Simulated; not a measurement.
# EuRh₂As₂ seen along its three axes

EuRh₂As₂ (space group I4/mmm, No. 139); a = 4.029 Å and c = 11.082 Å. Cell and atoms were relaxed with PBE with D3(BJ) dispersion.

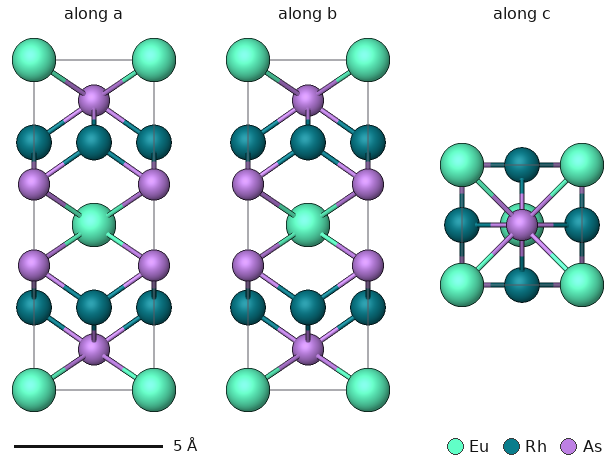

Down c the outline of the cell is a square, 4.03 Å on a side. The other two views show the cell's height c = 11.08 Å.

Atoms that lie behind one another merge in such a view: the 27 balls drawn show at 17 places down a, 17 places down b and 9 places down c.

Run time: 3.7 min on 4 threads of Arm Neoverse V1, shared host (cell relaxation, PBE+D3(BJ), spin-polarised, EuAs2Rh2, 10 atoms, k-mesh 6×6×6, cutoff 420 eV).
